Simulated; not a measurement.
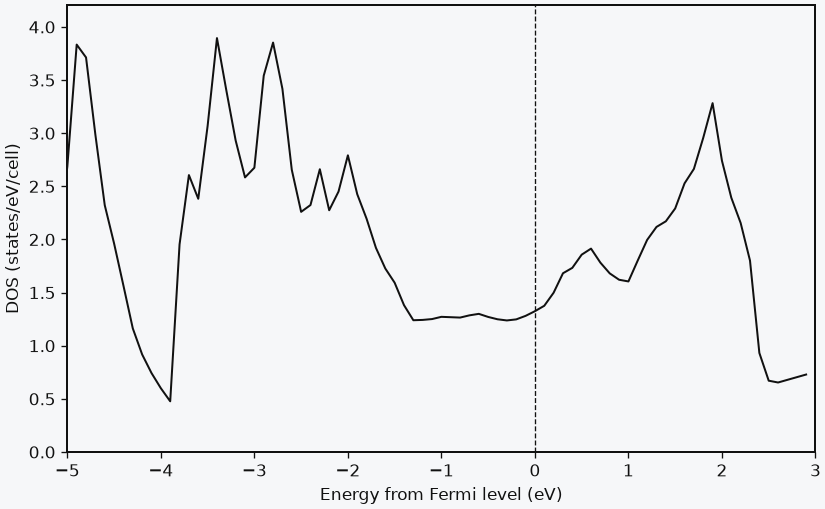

Density of states. Energies are counted from the Fermi level.

The material is Os, space group P6_3/mmc (No. 194), 2 atoms in the cell.

DFT PBE, scalar-relativistic, plane waves, PAW, no spin polarisation, 6×6×4 k mesh, 420 eV cutoff, Fermi-Dirac smearing of 0.26 eV.

Q: What is the density of states at the Fermi level?

A: It is a metal. The density of states at the Fermi level is about 1.3 per eV and cell (mean within 0.25 eV), or 0.67 per atom.

Spin-orbit coupling is left out, which matters for Os. The k mesh is coarse, so the curve is spiky and fine features aren't converged.

Time and hardware: the PBE single point behind this (2 atoms in its input) needed 2 s of wall time on one thread (processor not recorded). The program was a development build.
